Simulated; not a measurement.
# ZnGa2F: a trial structure relaxed, part 3 of 4

Where does this trial cell of ZnGa2F go when cell and atoms are let free?

DFT PBE, scalar-relativistic, plane waves, PAW.

## (6) Full relaxation

The end of the coarse run is made exact in the group found at a tolerance of 0.06 Å and reduced to its primitive cell.

Input file input.yaml:

```yaml
crystal:
  lattice:
    - [4.180913144, 0.0, 0.0]
    - [0.0, 4.180913144, 0.0]
    - [0.0, 0.0, 3.8297434536]
  atoms:
    - { symbol: Zn, position: [0.5, 0.5, 0.0] }
    - { symbol: Ga, position: [0.5, 0.0, 0.5] }
    - { symbol: Ga, position: [0.0, 0.5, 0.5] }
    - { symbol: F, position: [0.0, 0.0, 0.0] }
basis:
  ecutwfc: 420
kpoints:
  mp_grid: { grid: [12, 12, 12] }
hamiltonian:
  xc: pbe
scf:
  occupations: { method: gaussian, width: 0.1 }
output:
  forces: true
  stress: true
  eigenvalues: true
  write_density: true
  write_potential: true
  elf: true
  volumetric_format: npy
relax:
  adjacent_minimum: "off"
  f_tol: 0.01
  max_steps: 80
  cell: { stress_tol: 0.05 }
```

On the command line:

```bash
> dft run input.yaml --threads 1 --pin off --max-ram 2048MiB --backend cpu --events-out ev --progress --plain --runs-dir out
```

Output:

```text
Warning: RAYON_NUM_THREADS=1 ignored (pool sized by the plan → 1); use --threads N
Engine: dft, aarch64-unknown-linux-gnu
Pseudopotentials: kind: paw
Pseudopotential: Zn, paw, valence charge 12, recommended cutoff 420 eV (normal), Zn.paw
Pseudopotential: Ga, paw, valence charge 13, recommended cutoff 420 eV (normal), Ga.paw
Pseudopotential: F, paw, valence charge 7, recommended cutoff 420 eV (normal), F.paw
Functional definition: PBE
  parameter kappa = 0.804
  parameter beta = 0.06672455060314922
  exchange = pbe_x(kappa = kappa, mu = beta*pi^2/3)
  correlation = pbe_c(beta = beta)
Crystal: 4 atoms, lattice volume = 66.944 Å³
Basis set: ecut = 420 eV, 1309 PW (Γ), exchange–correlation on 60×60×54 points (8 copies of the dense FFT grid, shifted against one another)
Bands: 27, of which v1, the nominal top of the filled ones, is band 23 counted from 1 (22 counted from 0)
Symmetry: 16 space group operations
Space group: P4/mmm (ITA 123), of the structure as read, at distance tolerance 4.1e-5 Å
k-points: 196 of 1728
Non-local potential: Zn, projectors of the file, l = 0: 2, l = 1: 2, l = 2: 3, l = 3: 1
Non-local potential: Ga, projectors of the file, l = 0: 2, l = 1: 2, l = 2: 3, l = 3: 1
Non-local potential: F, projectors of the file, l = 0: 2, l = 1: 2, l = 2: 1
PAW form: soft (Blöchl's): semilocal exchange-correlation on the pseudo side does not see the compensation charge
PAW one-centre angular grid: Zn, 590 points (default); XC on 64 Gauss nodes
PAW one-centre angular grid: Ga, 590 points (default); XC on 64 Gauss nodes
PAW one-centre angular grid: F, 110 points (default); XC on 64 Gauss nodes
Initial density: superposition of atomic densities (neutral atoms: chi_scale 0, normalization atom), corrected by the library's trained network
Initial wavefunctions: pseudopotential atomic-orbital guess
Functional: x = pbe(κ = 0.804, μ = 0.2195149727645171), c = pbe(β = 0.06672455060314922)
SCF iter   1: F=—  HF=-11692.514631 eV  |F-HF|=—  |Δ(HF+E_count)|=         —  Δρ=2.70e-3  dr2=5.68e-3  ethr=1.77e-3  ⟨swp⟩=5.3  Hψ=22189  notcnv=0
preconditioner: auto → Kerker (q_TF=auto, 2.554 Å⁻¹)  [metal: Δε(μ)=0.004 eV  Ē_g=13.526 eV  σ=0.100 eV  W_gap=0.02  n_scr=18 (ndim 8)  ℏωp=30.4 eV  f_vac=0.000  D(μ)=1.43/eV (n_scr^D=6)]
SCF iter   2: F=—  HF=-11692.513482 eV  |F-HF|=—  |Δ(HF+E_count)|=   1.15e-3  Δρ=1.27e-3  dr2=1.99e-3  ethr=1.26e-5  ⟨swp⟩=1.0  Hψ=6915  notcnv=0
SCF iter   3: F=—  HF=-11692.513426 eV  |F-HF|=—  |Δ(HF+E_count)|=   5.61e-5  Δρ=6.47e-4  dr2=5.30e-4  ethr=4.42e-6  ⟨swp⟩=2.0  Hψ=8069  notcnv=0
SCF iter   4: F=—  HF=-11692.513235 eV  |F-HF|=—  |Δ(HF+E_count)|=   1.91e-4  Δρ=2.70e-4  dr2=1.10e-4  ethr=1.18e-6  ⟨swp⟩=2.0  Hψ=9071  notcnv=0
SCF iter   5: F=—  HF=-11692.513207 eV  |F-HF|=—  |Δ(HF+E_count)|=   2.83e-5  Δρ=8.62e-5  dr2=3.14e-6  ethr=2.44e-7  ⟨swp⟩=2.0  Hψ=7510  notcnv=0
SCF iter   6: F=—  HF=-11692.513171 eV  |F-HF|=—  |Δ(HF+E_count)|=   3.62e-5  Δρ=6.20e-5  dr2=1.83e-6  ethr=6.98e-9  ⟨swp⟩=2.0  Hψ=9459  notcnv=0
SCF iter   7: F=—  HF=-11692.513170 eV  |F-HF|=—  |Δ(HF+E_count)|=   1.04e-6  Δρ=1.54e-5  dr2=1.72e-7  ethr=4.07e-9  ⟨swp⟩=2.3  Hψ=9542  notcnv=0
SCF iter   8: F=-11692.513170 eV  HF=-11692.513170 eV  |F-HF|=3.21e-9  |Δ(HF+E_count)|=   9.51e-9  Δρ=2.78e-6  dr2=7.16e-9  ethr=2.22e-10  ⟨swp⟩=8.1  Hψ=33337  notcnv=0
the search or the solves at the SCF's close seem to have found levels that the self-consistency loop had missed (the run counts 1). By its estimate they hold under 1e-12 electrons; where the run keeps them, the occupations were computed again with them
SCF 1 converged in 8 iterations: F = -11692.513170 eV  dr2 = 7.16e-9
relax step   1: F+E_penalty+E_count = -11692.51316956 eV  Δ(F+E_penalty+E_count) = +0.000e0 eV  max|allowed force component| = 1.022e-28 eV/Å  Δτ_max = 0.0000 Å  P = +0.648 GPa  Ω = 66.944 Å³  (8 SCF iters, dr2 threshold 1.00e-7 eV, accepted)
[... from here on, the SCF cycles and remarks between the steps are left out ...]
relax step   2: F+E_penalty+E_count = -11692.53214271 eV  Δ(F+E_penalty+E_count) = -1.897e-2 eV  max|allowed force component| = 3.175e-29 eV/Å  Δτ_max = 0.0000 Å  P = -0.214 GPa  Ω = 68.055 Å³  energy of the carried Pulay correction = -1.592e-3 eV  (8 SCF iters, dr2 threshold 4.00e-7 eV, accepted)
relax step   3: F+E_penalty+E_count = -11692.60248573 eV  Δ(F+E_penalty+E_count) = -7.034e-2 eV  max|allowed force component| = 3.328e-29 eV/Å  Δτ_max = 0.0000 Å  P = -0.938 GPa  Ω = 68.453 Å³  energy of the carried Pulay correction = -2.101e-3 eV  (8 SCF iters, dr2 threshold 4.00e-7 eV, accepted)
relax step   4: F+E_penalty+E_count = -11692.71021949 eV  Δ(F+E_penalty+E_count) = -1.077e-1 eV  max|allowed force component| = 1.450e-29 eV/Å  Δτ_max = 0.0000 Å  P = -1.215 GPa  Ω = 67.776 Å³  energy of the carried Pulay correction = -1.068e-3 eV  (9 SCF iters, dr2 threshold 4.00e-7 eV, accepted)
relax step   5: F+E_penalty+E_count = -11692.81215060 eV  Δ(F+E_penalty+E_count) = -1.019e-1 eV  max|allowed force component| = 2.603e-29 eV/Å  Δτ_max = 0.0000 Å  P = -1.382 GPa  Ω = 66.593 Å³  energy of the carried Pulay correction = +7.180e-4 eV  (9 SCF iters, dr2 threshold 4.00e-7 eV, accepted)
relax step   6: F+E_penalty+E_count = -11692.91690435 eV  Δ(F+E_penalty+E_count) = -1.048e-1 eV  max|allowed force component| = 4.930e-30 eV/Å  Δτ_max = 0.0000 Å  P = -0.568 GPa  Ω = 64.041 Å³  energy of the carried Pulay correction = +4.603e-3 eV  (9 SCF iters, dr2 threshold 4.00e-7 eV, accepted)
relax step   7: F+E_penalty+E_count = -11692.95783472 eV  Δ(F+E_penalty+E_count) = -4.093e-2 eV  max|allowed force component| = 7.415e-29 eV/Å  Δτ_max = 0.0000 Å  P = +0.748 GPa  Ω = 61.655 Å³  energy of the carried Pulay correction = +8.378e-3 eV  (9 SCF iters, dr2 threshold 4.00e-7 eV, accepted)
relax step   8: F+E_penalty+E_count = -11692.82450537 eV  Δ(F+E_penalty+E_count) = +1.333e-1 eV  max|allowed force component| = 1.357e-28 eV/Å  Δτ_max = 0.0000 Å  P = -6.072 GPa  Ω = 67.455 Å³  energy of the carried Pulay correction = -4.154e-4 eV  (10 SCF iters, dr2 threshold 4.00e-7 eV, rejected (line search))
relax step   9: F+E_penalty+E_count = -11692.95845029 eV  Δ(F+E_penalty+E_count) = -6.156e-4 eV  max|allowed force component| = 1.104e-29 eV/Å  Δτ_max = 0.0000 Å  P = +0.137 GPa  Ω = 62.184 Å³  energy of the carried Pulay correction = +7.540e-3 eV  (14 SCF iters, accepted)
relax step  10: F+E_penalty+E_count = -11692.95827985 eV  Δ(F+E_penalty+E_count) = +1.704e-4 eV  max|allowed force component| = 4.536e-30 eV/Å  Δτ_max = 0.0000 Å  P = +0.002 GPa  Ω = 62.355 Å³  energy of the carried Pulay correction = +7.270e-3 eV  (7 SCF iters, dr2 threshold 1.00e-7 eV, accepted)
relax step  11: F+E_penalty+E_count = -11693.01597881 eV  Δ(F+E_penalty+E_count) = -5.770e-2 eV  max|allowed force component| = 4.733e-30 eV/Å  Δτ_max = 0.0000 Å  P = +1.306 GPa  Ω = 62.355 Å³  stress off target by 2.00e0 GPa  SCF on the basis re-selected at this cell (its energy is not comparable with the rows above)  (11 SCF iters)
relax step  12: F+E_penalty+E_count = -11693.02856238 eV  Δ(F+E_penalty+E_count) = -1.258e-2 eV  max|allowed force component| = 1.578e-29 eV/Å  Δτ_max = 0.0000 Å  P = +0.457 GPa  Ω = 62.976 Å³  energy of the carried Pulay correction = -1.110e-3 eV  (8 SCF iters, dr2 threshold 4.00e-7 eV, accepted)
relax step  13: F+E_penalty+E_count = -11693.03548507 eV  Δ(F+E_penalty+E_count) = -6.923e-3 eV  max|allowed force component| = 4.733e-30 eV/Å  Δτ_max = 0.0000 Å  P = -0.127 GPa  Ω = 63.170 Å³  energy of the carried Pulay correction = -1.517e-3 eV  (7 SCF iters, dr2 threshold 4.00e-7 eV, accepted)
relax step  14: F+E_penalty+E_count = -11692.95514081 eV  Δ(F+E_penalty+E_count) = +8.034e-2 eV  max|allowed force component| = 1.104e-29 eV/Å  Δτ_max = 0.0000 Å  P = +0.798 GPa  Ω = 62.248 Å³  energy of the carried Pulay correction = -2.468e-4 eV  (9 SCF iters, dr2 threshold 4.00e-7 eV, rejected (line search))
relax step  15: F+E_penalty+E_count = -11693.03691880 eV  Δ(F+E_penalty+E_count) = -1.434e-3 eV  max|allowed force component| = 1.104e-29 eV/Å  Δτ_max = 0.0000 Å  P = -0.142 GPa  Ω = 63.088 Å³  energy of the carried Pulay correction = -1.401e-3 eV  (12 SCF iters, accepted)
relax step  16: F+E_penalty+E_count = -11693.03746065 eV  Δ(F+E_penalty+E_count) = -5.418e-4 eV  max|allowed force component| = 1.045e-29 eV/Å  Δτ_max = 0.0000 Å  P = +0.045 GPa  Ω = 62.752 Å³  energy of the carried Pulay correction = -8.956e-4 eV  (7 SCF iters, dr2 threshold 4.00e-7 eV, accepted)
relax step  17: F+E_penalty+E_count = -11693.03800320 eV  Δ(F+E_penalty+E_count) = -5.426e-4 eV  max|allowed force component| = 3.136e-29 eV/Å  Δτ_max = 0.0000 Å  P = -0.037 GPa  Ω = 62.897 Å³  energy of the carried Pulay correction = -1.108e-3 eV  (6 SCF iters, dr2 threshold 4.00e-7 eV, accepted)
relax step  18: F+E_penalty+E_count = -11693.03808881 eV  Δ(F+E_penalty+E_count) = -8.561e-5 eV  max|allowed force component| = 4.733e-30 eV/Å  Δτ_max = 0.0000 Å  P = +0.001 GPa  Ω = 62.850 Å³  energy of the carried Pulay correction = -1.032e-3 eV  (6 SCF iters, dr2 threshold 1.08e-8 eV, accepted)
relax step  19: F+E_penalty+E_count = -11693.04134597 eV  Δ(F+E_penalty+E_count) = -3.257e-3 eV  max|allowed force component| = 4.733e-30 eV/Å  Δτ_max = 0.0000 Å  P = +0.076 GPa  Ω = 62.850 Å³  stress off target by 1.49e-1 GPa  SCF on the basis re-selected at this cell (its energy is not comparable with the rows above)  (7 SCF iters)
relax step  20: F+E_penalty+E_count = -11693.04132773 eV  Δ(F+E_penalty+E_count) = +1.823e-5 eV  max|allowed force component| = 1.637e-29 eV/Å  Δτ_max = 0.0000 Å  P = -0.001 GPa  Ω = 62.921 Å³  energy of the carried Pulay correction = -1.202e-4 eV  (6 SCF iters, dr2 threshold 5.54e-8 eV, accepted)
relax step  21: F+E_penalty+E_count = -11693.04144450 eV  Δ(F+E_penalty+E_count) = -1.168e-4 eV  max|allowed force component| = 1.262e-29 eV/Å  Δτ_max = 0.0000 Å  P = -0.001 GPa  Ω = 62.921 Å³  stress off target by 3.51e-3 GPa  SCF on the basis re-selected at this cell (its energy is not comparable with the rows above)  (7 SCF iters)
basis re-selected at this cell: Δ(F+E_penalty+E_count) = -1.168e-4 eV, ΔP = -0.000 GPa vs the last step (what re-selecting the basis moved, of the pressure what is left beyond the Pulay correction that the steps carried, after the strain that the cell walked since its last selection, with what the two solves' SCF thresholds leave and, on support functions, any second-order correction that the steps lacked; it is no measure of the basis error at this ecutwfc). This SCF's stress stands 3.51e-3 GPa from its target on what of the cell is left free (relax.cell.stress_tol is 5.00e-2 GPa) and its largest allowed force component is 1.26e-29 eV/Å (relax.f_tol is 1.00e-2 eV/Å): within both
SCF converged after 7 iterations
Free energy (F): -11693.041445 eV
Harris-Foulkes:  -11693.041445 eV  (|F-HF|=2.91e-11)
Internal energy: -11693.036519 eV  (E = F + TS)
E sigma→0 (E₀):  -11693.038982 eV
Entropy (-TS):   -0.004926 eV (-1.231 meV/atom)
Fermi energy:    9.016072 eV
--- Per-component energies (eV) ---
  E_band       = -74.157557
  E_kinetic    = 564.613296
  E_local      = -5679.737115  (includes V_loc(G=0)·N_el)
  E_nonlocal   = 1528.683370
  E_hartree    = 2525.472830
  E_xc         = -355.594035
  E_vxc        = -270.108512  (∫ρ·V_xc dr)
  E_paw        = -5995.884439  (= ΣΔE_a)
  E_vpaw       = -1268.555702  (= ΣTr[D̂ρ^β])
  E_aug_tail   = 0.001529  (compensation charges beyond the density's cutoff)
  E_ewald      = -4280.591955
  E_smearing   = -0.004926  (= −TS)
  E_closure    = -0.000000  (closes the sum)
  Σ components = -11693.041445   (vs F -11693.041445, Δ=0.00e0)
--- Forces (eV/Å), atoms counted from 1 ---
  atom   1  Zn     0.00000000     0.00000000     0.00000000
  atom   2  Ga     0.00000000     0.00000000     0.00000000
  atom   3  Ga     0.00000000    -0.00000000     0.00000000
  atom   4  F      0.00000000    -0.00000000     0.00000000
  max |Σ_I F_I| component: 3.16e-29 eV/Å
--- Stress (GPa, compression-positive) ---
       -0.003508       0.000000       0.000000
        0.000000      -0.003508       0.000000
        0.000000       0.000000       0.002781
  P = ⅓ Tr σ = -0.0014 GPa (-0.014 kbar)
--- Band table (eV; the first three rows and the last of 196) ---
  k-point 0: bands = ["-13.6131", "-6.2984", "-6.2740", "-6.1484", "-6.1314", "-6.0514", "-6.0136", "-5.9726", "-5.9726", "-5.9330", "-5.9330", "-0.8594", "0.8942", "0.9984", "1.4340", "1.6523", "1.6523", "3.6443", "3.6443", "4.1666", "6.0870", "7.2267", "7.2267", "9.0133", "13.7835", "13.7835", "15.5896"]
[... 3 lines left out ...]
--- Relaxed structure (18 steps of the walk, 16 accepted, 3 SCFs on fresh bases) ---
  F+E_penalty+E_count = -11693.04144450 eV   max|allowed force component| = 1.262e-29 eV/Å   (the final SCF, on the basis selected at the relaxed cell)
  cell:  # Å, volume = 62.9206 Å³
    - [4.810637568042493, 2.3797000478356483e-33, 0.0]
    - [2.3797000478356483e-33, 4.810637568042493, 0.0]
    - [0.0, 0.0, 2.7188637873945285]
  atoms:
    - { symbol: Zn, position: [0.5, 0.5, 0.0] }
    - { symbol: Ga, position: [0.5, 4.7632443743616833e-36, 0.49999999999999994] }
    - { symbol: Ga, position: [-1.0247311988063866e-33, 0.5, 0.49999999999999994] }
    - { symbol: F, position: [6.334795201445124e-34, 9.689393059396107e-35, 0.0] }
```

Run time: 11 min. Hardware: 1 thread of Arm Neoverse V1, shared host; peak memory 0.56 GiB.

Step by step:

```
step  E - E(step 1) (eV/cell)  largest force component (eV/Å)  pressure (GPa)  volume (Å³)
   1                   0.0000                          0.0000            0.65        66.94
   2                  -0.0190                          0.0000           -0.21        68.05
   3                  -0.0893                          0.0000           -0.94        68.45
   4                  -0.1970                          0.0000           -1.21        67.78
   5                  -0.2990                          0.0000           -1.38        66.59
   6                  -0.4037                          0.0000           -0.57        64.04
   7                  -0.4447                          0.0000            0.75        61.66
   8                  -0.3113                          0.0000           -6.07        67.46
   9                  -0.4453                          0.0000            0.14        62.18
  10                  -0.4451                          0.0000            0.00        62.35
  11                  -0.5028                          0.0000            1.31        62.35
  12                  -0.5154                          0.0000            0.46        62.98
  13                  -0.5223                          0.0000           -0.13        63.17
  14                  -0.4420                          0.0000            0.80        62.25
  15                  -0.5237                          0.0000           -0.14        63.09
  16                  -0.5243                          0.0000            0.05        62.75
  17                  -0.5248                          0.0000           -0.04        62.90
  18                  -0.5249                          0.0000            0.00        62.85
  19                  -0.5282                          0.0000            0.08        62.85
  20                  -0.5282                          0.0000            0.00        62.92
  21                  -0.5283                          0.0000            0.00        62.92
```

Step 1 is the start. Steps 11, 19, 21 each repeat the geometry before them on a plane-wave basis chosen anew, so the energy can jump there without any move. Steps 8, 14 were tried and not accepted.

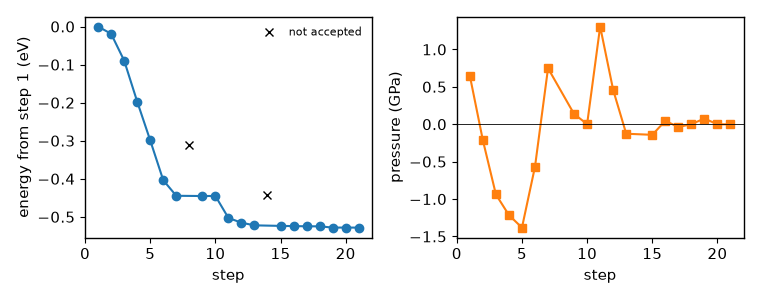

Energy and pressure along the relaxation.

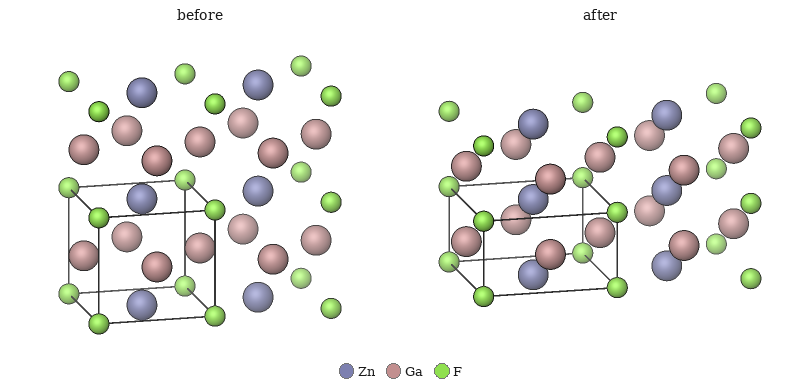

The structure before (left) and after (right) the relaxation, drawn at the same scale.

|  | before | after | change |
| --- | --- | --- | --- |
| a (Å) | 4.181 | 4.811 | +15.1 % |
| b (Å) | 4.181 | 4.811 | +15.1 % |
| c (Å) | 3.830 | 2.719 | -29.0 % |
| volume (Å³/atom) | 16.74 | 15.73 | -6.0 % |
| shortest distance (Å) | 2.835 | 2.719 | -4.1 % |
| space group (0.01 Å) | P4/mmm | P4/mmm | same |

The run keeps the 16 symmetry operations of the start, so it could not have lowered the symmetry.

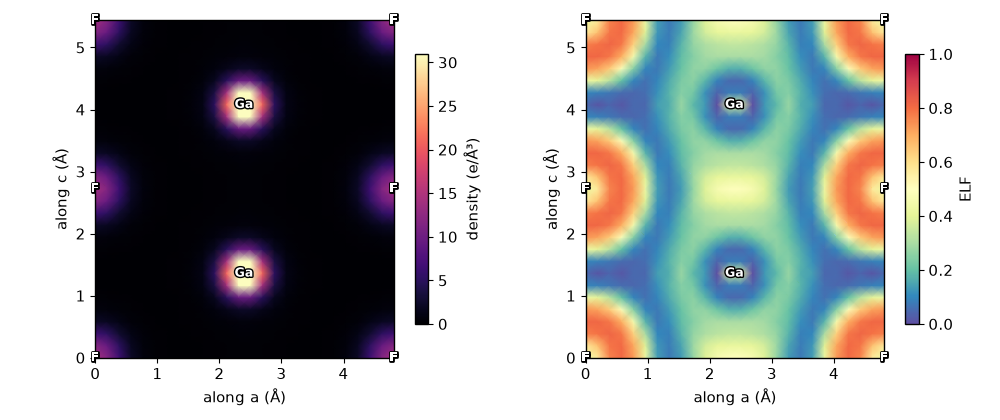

Density (left) and ELF (right) in a lattice plane of the grid's cell (edges 4.81 and 2.72 Å, at 0.000 of the third edge), which holds Ga and F. Only atoms in the plane are labelled; the density scale stops at 30.95 e/Å³. Both are smooth fields of the valence electrons: close to the nuclei they are not physical.

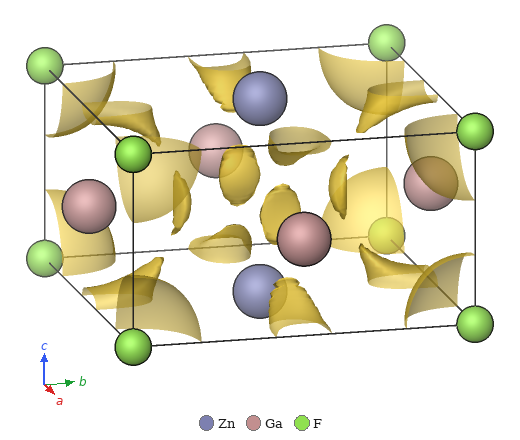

Surface of ELF = 0.43, drawn in one cell.

The highest ELF values outside the cores: 0.81 in the shell around F, 0.5 Å from F; 0.49 on the Ga–Ga line, 1.4 Å from Ga.

## (7) Changed: dispersion d3bjatm, dr2_threshold 1.0e-08, lower_state_search standard

Input file input.yaml:

```yaml
crystal:
  lattice:
    - [4.810637568, 0.0, 0.0]
    - [0.0, 4.810637568, 0.0]
    - [0.0, 0.0, 2.7188637874]
  atoms:
    - { symbol: Zn, position: [0.5, 0.5, 0.0] }
    - { symbol: Ga, position: [0.5, 0.0, 0.5] }
    - { symbol: Ga, position: [0.0, 0.5, 0.5] }
    - { symbol: F, position: [0.0, 0.0, 0.0] }
basis:
  ecutwfc: 420
kpoints:
  mp_grid: { grid: [12, 12, 12] }
hamiltonian:
  xc: pbe
  dispersion: d3bjatm
scf:
  occupations: { method: gaussian, width: 0.1 }
  convergence: { dr2_threshold: 1.0e-08 }
  lower_state_search: standard
output:
  forces: true
  eigenvalues: true
  stress: true
```

On the command line:

```bash
> dft run input.yaml --threads 1 --pin off --max-ram 2048MiB --backend cpu --events-out ev --progress --plain --runs-dir out
```

Output (excerpt; [...] marks lines left out):

```text
Warning: output.stress: scf.convergence.dr2_threshold = 1e-8 eV is looser than the 4e-10 eV advised for a printed stress (1e-10 eV for each atom of the cell: 4). What an SCF threshold leaves in a stress goes as its square root, and in the free energy as the threshold itself, and one [...]
Warning: RAYON_NUM_THREADS=1 ignored (pool sized by the plan → 1); use --threads N
[...]
[... 3 set-up lines as earlier in the session ...]
[...]
E sigma→0 (E₀):  -11693.965612 eV
Entropy (-TS):   -0.004926 eV (-1.231 meV/atom)
Fermi energy:    9.016066 eV
[...]
--- Forces (eV/Å), atoms counted from 1 ---
  atom   1  Zn     0.00000000    -0.00000000     0.00000000
  atom   2  Ga     0.00000000    -0.00000000     0.00000000
  atom   3  Ga     0.00000000     0.00000000     0.00000000
  atom   4  F      0.00000000     0.00000000     0.00000000
[...]
--- Stress (GPa, compression-positive) ---
       -1.967498       0.000000       0.000000
        0.000000      -1.967498       0.000000
        0.000000       0.000000      -2.098243
  P = ⅓ Tr σ = -2.0111 GPa (-20.111 kbar)
--- Band table (eV; the first three rows and the last of 196) ---
[... band rows left out ...]
[...]
```

Wall time 28 s (1 thread of Arm Neoverse V1, shared host); peak memory 0.52 GiB.

```csv
run,ending,energy change,pressure (GPa),gap (eV),force (eV/Å),cycles,time
step 6,converged,0,0.0,0.00,0.00,-,11 min
variant,converged,-231.7 meV/atom (offset of the dispersion model),-2.0,0.00,0.00,10,28 s
```

Changing the dispersion term, convergence setting and search for lower states moves the energy by -231.7 meV/atom, and the pressure goes from 0.0 to -2.0 GPa.

[end of part 3 of 4]
